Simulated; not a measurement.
# CO on a SiC(100) slab cut from the F-43m phase: a line through an energy map, part 2 of 2

How does the energy of CO on a SiC(100) slab cut from the F-43m phase (24 atoms of substrate and one adsorbate in a 2 × 2 cell) vary with height of the CO axis above the plane of Si21, at distance C25-O26 = 1.309 Å?

DFT PBE, scalar-relativistic, plane waves, PAW. Earlier steps stand in the parts before.

### 8 Variant: mp_grid.grid [3, 3, 1], scf.algorithm density_mixing, ecutwfc left out

The COD entry's cell or inner coordinates are ideal or old and differ from later refinements, so a difference from it is no clean test against experiment.

Contents of input.yaml:

```yaml
crystal:
  lattice:
    - [6.1934779796, 0.0, 0.0]
    - [0.0, 6.1934779796, 0.0]
    - [0.0, 0.0, 23.4699133999]
  atoms:
    - { symbol: C, position: [0.0, 0.25, 0.1704309655] }
    - { symbol: C, position: [0.0, 0.75, 0.1704309655] }
    - { symbol: C, position: [0.5, 0.25, 0.1704309655] }
    - { symbol: C, position: [0.5, 0.75, 0.1704309655] }
    - { symbol: Si, position: [0.25, 0.25, 0.2170805867] }
    - { symbol: Si, position: [0.25, 0.75, 0.2170805867] }
    - { symbol: Si, position: [0.75, 0.25, 0.2170805867] }
    - { symbol: Si, position: [0.75, 0.75, 0.2170805867] }
    - { symbol: C, position: [0.25, 0.0, 0.2637302078] }
    - { symbol: C, position: [0.25, 0.5, 0.2637302078] }
    - { symbol: C, position: [0.75, 0.0, 0.2637302078] }
    - { symbol: C, position: [0.75, 0.5, 0.2637302078] }
    - { symbol: Si, position: [0.0, 0.0, 0.3093160655] }
    - { symbol: Si, position: [0.0, 0.5, 0.3093160655] }
    - { symbol: Si, position: [0.5, 0.0, 0.3093160655] }
    - { symbol: Si, position: [0.5, 0.5, 0.3093160655] }
    - { symbol: C, position: [0.0, 0.25, 0.3562061165] }
    - { symbol: C, position: [0.0, 0.75, 0.3562061165] }
    - { symbol: C, position: [0.5, 0.25, 0.3562061165] }
    - { symbol: C, position: [0.5, 0.75, 0.3562061165] }
    - { symbol: Si, position: [0.25, 0.25, 0.4034916209] }
    - { symbol: Si, position: [0.25, 0.75, 0.4034916209] }
    - { symbol: Si, position: [0.75, 0.25, 0.4034916209] }
    - { symbol: Si, position: [0.75, 0.75, 0.4034916209] }
    - { symbol: C, position: [0.6443243195, 0.75, 0.5568794898] }
    - { symbol: O, position: [0.8556756805, 0.75, 0.5568794898] }
kpoints:
  mp_grid: { grid: [3, 3, 1] }
hamiltonian:
  xc: pbe
  pseudopotentials: { kind: paw, paw: { folder: soft_1 } }
scf:
  occupations: { method: gaussian, width: 0.05 }
  algorithm: density_mixing
output:
  forces: true
  eigenvalues: true
efield:
  axis: 3
  dipole_correction: true
  ramp_width: 0.04
```

Started as:

```bash
$ dft run input.yaml --threads 2 --pin off --max-ram 6144MiB --backend cpu --events-out ev --progress --plain --runs-dir out
```

Log:

```text
Warning: RAYON_NUM_THREADS=2 ignored (pool sized by the plan → 2); use --threads N
Engine: dft, aarch64-unknown-linux-gnu
Pseudopotentials: kind: paw
Pseudopotential: C, paw, valence charge 4, recommended cutoff 420 eV (normal), <dir>
Pseudopotential: Si, paw, valence charge 4, recommended cutoff 420 eV (normal), <dir>
Pseudopotential: O, paw, valence charge 6, recommended cutoff 420 eV (normal), <dir>
Functional definition: PBE
  parameter kappa = 0.804
  parameter beta = 0.06672455060314922
  exchange = pbe_x(kappa = kappa, mu = beta*pi^2/3)
  correlation = pbe_c(beta = beta)
Crystal: 26 atoms, lattice volume = 900.286 Å³
Basis set: ecut = 420 eV, 17611 PW (Γ), exchange–correlation on 90×90×320 points (8 copies of the dense FFT grid, shifted against one another)
Bands: 79, of which v1, the nominal top of the filled ones, is band 53 counted from 1 (52 counted from 0)
Symmetry: 2 space group operations
Space group: Pm (ITA 6), of the structure as read, at distance tolerance 9.7e-5 Å
k-points: 4 of 9 (time reversal used)
Non-local potential: C, projectors of the file, l = 0: 2, l = 1: 2, l = 2: 1
Non-local potential: Si, projectors of the file, l = 0: 2, l = 1: 2, l = 2: 1
Non-local potential: O, projectors of the file, l = 0: 2, l = 1: 2, l = 2: 1
PAW form: soft (Blöchl's): semilocal exchange-correlation on the pseudo side does not see the compensation charge
PAW one-centre angular grid: C, 110 points (default); XC on 64 Gauss nodes
PAW one-centre angular grid: Si, 110 points (default); XC on 64 Gauss nodes
PAW one-centre angular grid: O, 110 points (default); XC on 64 Gauss nodes
Initial wavefunctions: pseudopotential atomic-orbital guess
Functional: x = pbe(κ = 0.804, μ = 0.2195149727645171), c = pbe(β = 0.06672455060314922)
SCF iter   1: F=—  HF=-11457.877422 eV  |F-HF|=—  |Δ(HF+E_count)|=         —  Δρ=7.95e-2  dr2=1.88e2  ethr=3.10e-3  p=-0.000 e·Å  D=-7.15e-8 V/Å  ΔV_dip=0.00 eV  dr2_dipole=4.91e1  V_vac-E_F(+/−)=8.18/8.18 eV  ⟨swp⟩=8.0  Hψ=1735  notcnv=0  defer=33
efield: sawtooth ramp at fractional position 0.8437 (placed from the atoms, in the widest stretch of the axis that holds none; the zero of the levels goes with the place), width 0.0400; the density the first Hamiltonian is built on has a dipole p = -0.000 e·Å; the dipole correction subtracts the counter field D = -7.15e-8 V/Å, which shifts the + side's vacuum level by +0.00 eV against the − side's; the planar-averaged density in the ramp window peaks in size at 1.6e-7 e/Å³
preconditioner: auto → LDOS  [insulator: Δε(μ)=0.137 eV  Ē_g=10.666 eV  σ=0.050 eV  W_gap=0.93  n_scr=102 (ndim 8)  ℏωp=12.6 eV  f_vac=0.548  D(μ)=1.74/eV (n_scr^D=4)  ε∞_Penn≈2.4  β→1.0]
SCF iter   2: F=—  HF=-11451.878563 eV  |F-HF|=—  |Δ(HF+E_count)|=    6.00e0  Δρ=7.88e-2  dr2=1.25e2  ethr=3.10e-3  p=0.616 e·Å  D=1.24e-1 V/Å  ΔV_dip=-2.91 eV  dr2_dipole=2.19e1  V_vac-E_F(+/−)=4.89/7.79 eV  ⟨swp⟩=4.0  Hψ=921  notcnv=0  defer=82
SCF iter   3: F=—  HF=-11447.096895 eV  |F-HF|=—  |Δ(HF+E_count)|=    4.78e0  Δρ=6.19e-2  dr2=8.00e1  ethr=3.10e-3  p=0.803 e·Å  D=1.61e-1 V/Å  ΔV_dip=-3.79 eV  dr2_dipole=2.06e1  V_vac-E_F(+/−)=4.11/7.90 eV  ⟨swp⟩=3.8  Hψ=974  notcnv=0  defer=72
SCF iter   4: F=—  HF=-11437.378185 eV  |F-HF|=—  |Δ(HF+E_count)|=    9.72e0  Δρ=9.69e-3  dr2=2.33e0  ethr=3.10e-3  p=0.437 e·Å  D=8.78e-2 V/Å  ΔV_dip=-2.06 eV  dr2_dipole=1.08e-1  V_vac-E_F(+/−)=5.70/7.76 eV  ⟨swp⟩=4.0  Hψ=905  notcnv=0  defer=73
SCF iter   5: F=—  HF=-11437.325080 eV  |F-HF|=—  |Δ(HF+E_count)|=   5.31e-2  Δρ=1.17e-2  dr2=1.82e0  ethr=2.20e-3  p=0.431 e·Å  D=8.66e-2 V/Å  ΔV_dip=-2.03 eV  dr2_dipole=2.67e-2  V_vac-E_F(+/−)=5.61/7.64 eV  ⟨swp⟩=3.2  Hψ=621  notcnv=0  defer=72
SCF iter   6: F=—  HF=-11437.095371 eV  |F-HF|=—  |Δ(HF+E_count)|=   2.30e-1  Δρ=4.33e-3  dr2=3.82e-1  ethr=1.71e-3  p=0.425 e·Å  D=8.55e-2 V/Å  ΔV_dip=-2.01 eV  dr2_dipole=3.43e-2  V_vac-E_F(+/−)=5.58/7.59 eV  ⟨swp⟩=3.0  Hψ=468  notcnv=0  defer=72
SCF iter   7: F=—  HF=-11437.062282 eV  |F-HF|=—  |Δ(HF+E_count)|=   3.31e-2  Δρ=2.63e-3  dr2=2.00e-1  ethr=3.60e-4  p=0.396 e·Å  D=7.96e-2 V/Å  ΔV_dip=-1.87 eV  dr2_dipole=1.89e-2  V_vac-E_F(+/−)=5.64/7.51 eV  ⟨swp⟩=2.0  Hψ=606  notcnv=0  defer=72
SCF iter   8: F=—  HF=-11437.041757 eV  |F-HF|=—  |Δ(HF+E_count)|=   2.05e-2  Δρ=1.53e-3  dr2=5.92e-2  ethr=1.89e-4  p=0.373 e·Å  D=7.50e-2 V/Å  ΔV_dip=-1.76 eV  dr2_dipole=5.19e-3  V_vac-E_F(+/−)=5.65/7.41 eV  ⟨swp⟩=2.0  Hψ=427  notcnv=0  defer=72
SCF iter   9: F=—  HF=-11437.034448 eV  |F-HF|=—  |Δ(HF+E_count)|=   7.31e-3  Δρ=5.20e-4  dr2=2.94e-3  ethr=5.58e-5  p=0.353 e·Å  D=7.10e-2 V/Å  ΔV_dip=-1.67 eV  dr2_dipole=8.39e-6  V_vac-E_F(+/−)=5.64/7.31 eV  ⟨swp⟩=2.0  Hψ=417  notcnv=0  defer=72
SCF iter  10: F=—  HF=-11437.034443 eV  |F-HF|=—  |Δ(HF+E_count)|=   4.65e-6  Δρ=1.84e-4  dr2=5.13e-4  ethr=2.77e-6  p=0.353 e·Å  D=7.10e-2 V/Å  ΔV_dip=-1.67 eV  dr2_dipole=1.50e-5  V_vac-E_F(+/−)=5.63/7.30 eV  ⟨swp⟩=2.0  Hψ=458  notcnv=0  defer=72
SCF iter  11: F=—  HF=-11437.034443 eV  |F-HF|=—  |Δ(HF+E_count)|=   4.18e-7  Δρ=7.36e-5  dr2=5.76e-5  ethr=4.84e-7  p=0.352 e·Å  D=7.07e-2 V/Å  ΔV_dip=-1.66 eV  dr2_dipole=9.52e-8  V_vac-E_F(+/−)=5.64/7.30 eV  ⟨swp⟩=2.0  Hψ=372  notcnv=0  defer=72
SCF iter  12: F=—  HF=-11437.034467 eV  |F-HF|=—  |Δ(HF+E_count)|=   2.35e-5  Δρ=4.05e-5  dr2=2.16e-5  ethr=5.43e-8  p=0.353 e·Å  D=7.10e-2 V/Å  ΔV_dip=-1.67 eV  dr2_dipole=8.97e-8  V_vac-E_F(+/−)=5.63/7.30 eV  ⟨swp⟩=2.0  Hψ=468  notcnv=0  defer=72
SCF iter  13: F=—  HF=-11437.034469 eV  |F-HF|=—  |Δ(HF+E_count)|=   1.72e-6  Δρ=1.92e-5  dr2=5.62e-6  ethr=2.04e-8  p=0.354 e·Å  D=7.11e-2 V/Å  ΔV_dip=-1.67 eV  dr2_dipole=1.42e-7  V_vac-E_F(+/−)=5.63/7.30 eV  ⟨swp⟩=2.5  Hψ=396  notcnv=0  defer=72
SCF iter  14: F=—  HF=-11437.034469 eV  |F-HF|=—  |Δ(HF+E_count)|=   1.13e-7  Δρ=8.88e-6  dr2=1.32e-6  ethr=5.30e-9  p=0.354 e·Å  D=7.12e-2 V/Å  ΔV_dip=-1.67 eV  dr2_dipole=9.16e-9  V_vac-E_F(+/−)=5.63/7.31 eV  ⟨swp⟩=2.0  Hψ=422  notcnv=0  defer=72
SCF iter  15: F=—  HF=-11437.034469 eV  |F-HF|=—  |Δ(HF+E_count)|=   3.85e-7  Δρ=3.51e-6  dr2=1.90e-7  ethr=1.24e-9  p=0.354 e·Å  D=7.12e-2 V/Å  ΔV_dip=-1.67 eV  dr2_dipole=8.00e-9  V_vac-E_F(+/−)=5.63/7.31 eV  ⟨swp⟩=2.0  Hψ=384  notcnv=0  defer=72
SCF iter  16: F=—  HF=-11437.034469 eV  |F-HF|=—  |Δ(HF+E_count)|=   1.52e-7  Δρ=3.56e-6  dr2=1.62e-7  ethr=9.43e-11  p=0.354 e·Å  D=7.12e-2 V/Å  ΔV_dip=-1.67 eV  dr2_dipole=1.60e-10  V_vac-E_F(+/−)=5.63/7.31 eV  ⟨swp⟩=36.0  Hψ=2896  notcnv=0
SCF iter  17: F=-11437.034469 eV  HF=-11437.034469 eV  |F-HF|=3.11e-8  |Δ(HF+E_count)|=   5.92e-8  Δρ=1.74e-6  dr2=5.47e-8  ethr=9.43e-11  p=0.354 e·Å  D=7.12e-2 V/Å  ΔV_dip=-1.67 eV  dr2_dipole=2.12e-9  V_vac-E_F(+/−)=5.63/7.31 eV  ⟨swp⟩=8.0  Hψ=1239  notcnv=0
SCF 1 converged in 17 iterations: F = -11437.034469 eV  dr2 = 5.47e-8
SCF converged after 17 iterations
Free energy (F): -11437.034469 eV
Harris-Foulkes:  -11437.034469 eV  (|F-HF|=3.11e-8)
Internal energy: -11436.999146 eV  (E = F + TS)
E sigma→0 (E₀):  -11437.016808 eV
Entropy (-TS):   -0.035323 eV (-1.359 meV/atom)
Fermi energy:    -1.552441 eV
Dipole field:    D = 0.071264 V/Å  (p = 0.354561 e·Å, saw-weighted, corrected)
Work function:   Φ+ = 5.6343 eV   Φ− = 7.3069 eV
Levels:          The Fermi level and band energies are counted from a zero that moves with the ramp; work functions are not
--- Per-component energies (eV) ---
  E_band       = -791.917195
  E_kinetic    = 1755.414779
  E_local      = -44074.171340  (includes V_loc(G=0)·N_el)
  E_nonlocal   = 626.642582
  E_hartree    = 21222.769633
  E_xc         = -1348.217625
  E_vxc        = -1401.392098  (∫ρ·V_xc dr)
  E_paw        = -7592.931065  (= ΣΔE_a)
  E_vpaw       = -153.098595  (= ΣTr[D̂ρ^β])
  E_aug_tail   = 0.001367  (compensation charges beyond the density's cutoff)
  E_efield     = 0.012634  (sawtooth field / dipole correction)
  E_vefield    = 9.148410  (∫n·V_field dr)
  E_ewald      = 17973.479889
  E_smearing   = -0.035323  (= −TS)
  E_closure    = -0.000000  (closes the sum)
  Σ components = -11437.034469   (vs F -11437.034469, Δ=0.00e0)
--- Forces (eV/Å), atoms counted from 1 ---
  atom   1  C      0.00144683     0.00000000     2.01351641
  atom   2  C     -0.00137816     0.00000000     2.01400326
  atom   3  C     -0.00120352     0.00000000     2.01302808
  atom   4  C      0.00132918     0.00000000     2.01580944
  atom   5  Si     0.00106345     0.00000000    -2.13165865
  atom   6  Si    -0.00062986     0.00000000    -2.13664983
  atom   7  Si    -0.00133566     0.00000000    -2.13227536
  atom   8  Si     0.00030572     0.00000000    -2.13428821
  atom   9  C     -0.00097880    -0.00345344     0.11681774
  atom  10  C     -0.00097880     0.00345344     0.11681774
  atom  11  C      0.00069394    -0.00212496     0.11631576
  atom  12  C      0.00069394     0.00212496     0.11631576
  atom  13  Si    -0.00194297     0.01475595     0.04493356
  atom  14  Si    -0.00194297    -0.01475595     0.04493356
  atom  15  Si     0.00017218     0.00569591     0.04964924
  atom  16  Si     0.00017218    -0.00569591     0.04964924
  atom  17  C     -0.00092851     0.00000000    -0.04331609
  atom  18  C      0.00139406     0.00000000    -0.01431307
  atom  19  C      0.00141884     0.00000000    -0.04415640
  atom  20  C     -0.00168111     0.00000000    -0.04094087
  atom  21  Si     0.00456678     0.00000000    -0.00630995
  atom  22  Si     0.01673259     0.00000000    -0.00482136
  atom  23  Si    -0.00888356     0.00000000    -0.01018628
  atom  24  Si    -0.03702545     0.00000000    -0.09494390
  atom  25  C     10.84307304     0.00000000    -0.02794948
  atom  26  O    -10.81417082     0.00000000     0.11004774
  max |Σ_I F_I| component: 2.81e-5 eV/Å
--- Band table (eV) ---
  k-point 0: bands = ["-22.8109", "-16.7318", "-14.8967", "-14.1165", "-14.0997", "-14.0190", "-13.9894", "-12.5897", "-12.3028", "-12.3009", "-12.2160", "-11.4911", "-10.4289", "-10.1781", "-10.1365", "-9.5823", "-9.4939", "-9.0499", "-9.0041", "-8.7738", "-8.7303", "-8.1868", "-7.9536", "-6.4446", "-6.3539", "-6.2858", "-6.2545", "-5.9990", "-5.8945", "-5.8873", "-5.5000", "-5.2832", "-5.2296", "-5.1137", "-4.7746", "-4.7130", "-4.5137", "-3.4099", "-3.2835", "-3.2514", "-3.2127", "-3.1307", "-3.1229", "-2.6283", "-2.6209", "-2.5675", "-2.5650", "-2.1824", "-2.1528", "-2.0313", "-1.9001", "-1.8050", "-1.7390", "-1.6011", "-1.3230", "-1.2860", "-0.8794", "0.1580", "0.4704", "0.5556", "0.6258", "0.6862", "1.5826", "2.2147", "2.2952", "2.7143", "3.0725", "3.3147", "3.7255", "3.7793", "3.8954", "4.1178", "4.1505", "4.1657", "4.3316", "4.5025", "4.5277", "4.6290", "4.6713"]
  k-point 1: bands = ["-22.8109", "-16.3884", "-15.4039", "-14.6045", "-13.8873", "-13.7923", "-13.7203", "-12.9677", "-12.9263", "-12.2088", "-12.1070", "-11.2765", "-10.7661", "-10.1378", "-9.8487", "-8.9822", "-8.8712", "-8.8527", "-8.7329", "-8.5318", "-8.5022", "-8.1751", "-7.8320", "-6.8146", "-6.6010", "-6.3771", "-6.3550", "-6.3012", "-5.7737", "-5.3292", "-5.3061", "-5.2280", "-5.2204", "-5.1502", "-4.6874", "-4.6685", "-4.6363", "-4.6018", "-4.5366", "-4.1839", "-3.9095", "-3.2681", "-3.0155", "-2.5400", "-2.4784", "-2.4733", "-2.2445", "-2.2270", "-1.9533", "-1.8930", "-1.8636", "-1.8011", "-1.7315", "-1.3950", "-1.2476", "-0.8106", "-0.4151", "-0.1508", "0.0142", "0.5613", "0.5877", "1.0929", "1.4955", "1.6147", "2.2141", "2.2658", "2.8076", "3.5564", "3.6648", "3.8225", "3.8700", "4.0034", "4.0996", "4.3894", "4.4719", "4.5076", "4.7166", "4.9923", "5.1097"]
  k-point 2: bands = ["-22.8108", "-16.3858", "-15.3948", "-14.5921", "-13.8623", "-13.8082", "-13.6916", "-12.9788", "-12.9053", "-12.2598", "-11.9342", "-11.4435", "-11.3359", "-10.1456", "-9.7021", "-9.3370", "-9.0307", "-8.8126", "-8.5144", "-8.4702", "-8.1926", "-7.4811", "-6.5604", "-6.5516", "-6.4745", "-6.4493", "-6.3521", "-6.3408", "-6.0159", "-5.9518", "-5.8280", "-5.7727", "-5.3403", "-5.2330", "-4.7688", "-4.5541", "-4.4738", "-4.4370", "-4.3758", "-3.8483", "-3.6198", "-3.4108", "-3.3444", "-3.1239", "-2.9365", "-2.7962", "-2.6239", "-2.2213", "-2.1020", "-1.9893", "-1.8470", "-1.6345", "-1.5675", "-1.5435", "-1.5392", "-1.1433", "-1.0611", "0.2981", "0.5638", "0.5657", "0.6067", "1.3596", "2.1116", "2.3474", "2.5466", "2.9189", "3.0068", "3.6212", "3.6825", "3.9067", "4.1493", "4.1986", "4.2473", "4.4436", "4.5333", "4.5574", "4.5831", "4.8824", "5.0183"]
  k-point 3: bands = ["-22.8108", "-16.0452", "-15.0708", "-15.0641", "-14.3034", "-14.1289", "-13.5990", "-13.5829", "-12.9073", "-11.9088", "-11.8281", "-11.3011", "-11.1610", "-10.1451", "-9.4011", "-8.8140", "-8.5675", "-8.5271", "-8.2576", "-8.2395", "-8.0150", "-7.3392", "-6.7346", "-6.6608", "-6.5184", "-6.4354", "-6.3588", "-6.3549", "-6.1783", "-6.0850", "-5.9989", "-5.5314", "-5.4191", "-5.3097", "-5.2266", "-4.9262", "-4.8952", "-4.7256", "-4.3903", "-4.2886", "-4.2386", "-4.1478", "-3.5718", "-3.2111", "-3.1982", "-2.5605", "-2.4111", "-2.2130", "-2.0724", "-1.9107", "-1.8028", "-1.6607", "-1.5537", "-1.4953", "-1.1354", "-0.3926", "-0.3761", "-0.2330", "-0.1109", "0.5678", "0.5776", "1.7291", "1.7988", "2.2108", "2.6508", "3.0548", "3.4842", "3.7368", "3.7975", "3.8201", "3.8903", "4.0831", "4.5584", "4.7696", "5.1200", "5.1425", "5.1969", "5.3240", "5.3516"]
```

Wall time 60 s (2 threads of Arm Neoverse N1, shared host); peak memory 1.1 GiB.

```csv
run,ending,energy change,gap (eV),force (eV/Å),cycles,time
step 7,converged,0,0.00,10.84,15,97 s
variant,converged,+5.7 meV/atom,0.00,10.84,17,60 s
```

Changing the k-point mesh and solver moves the energy by +5.7 meV/atom. Sampling errors of the energy have no fixed sign. The other settings changed steer the path, not the converged energy, so the shift is the mesh's. Cost: 17 SCF cycles against 15, 60 s against 97 s. These settings are too coarse to quote as the system's properties.

### 9 What came out

The summary covers parts 1 to 2.

```
height of the CO axis above the plane of Si21 (Å)  step  energy (eV)  slope (eV per Å)  work function of the top face (eV)  dipole moment (e·Å)
                                             1.44     –          3.4             −14.7                                5.62                0.364
                                             1.76     3          1.2              −2.3                                5.42                0.409
                                             2.08     4          0.9              −0.6                                5.24                0.446
                                             2.60     5         0.40              −0.9                                5.34                0.423
                                             3.00     6         0.14              −0.4                                5.50                0.388
                                             3.60     7          0.0              −0.1                                5.60                0.368
```

Energies count from the lowest point of the line. Rows without a step come from runs not printed here or follow by symmetry. Slopes come from the forces (and the stress, where the cell changes), not from differences of energies.

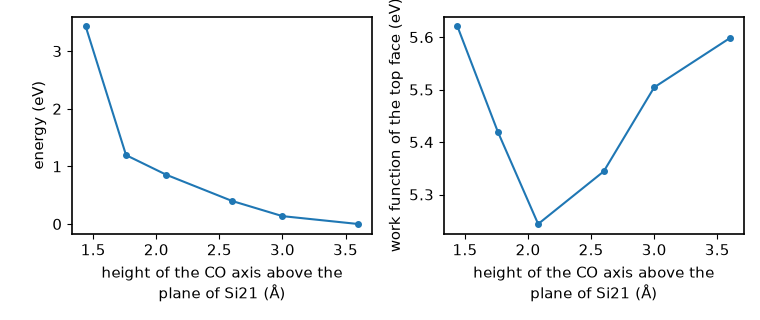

Energy and work function of the top face along the line.

```csv
run,outcome
"step 8, run with mp_grid.grid [3, 3, 1], scf.algorithm density_mixing, ecutwfc left out (against step 7)",+5.7 meV/atom
```

In words: The energy is lowest at the end of the line, 3.60 Å, so the minimum along this coordinate may lie outside the range. The highest point computed, at 1.44 Å, lies 3.4 eV above the lowest. This is one cut through a surface in two coordinates; the map's lowest point lies off it. The runs have no spin polarisation; an open-shell atom or a torn bond's fragment regains its moment more than about 2.3 Å from its partners, so points where that holds lie too high, by up to some tenths of an eV; an intact closed-shell molecule is not affected. Spin polarisation is off in the runs that give these values; a magnetic solution could lie lower.
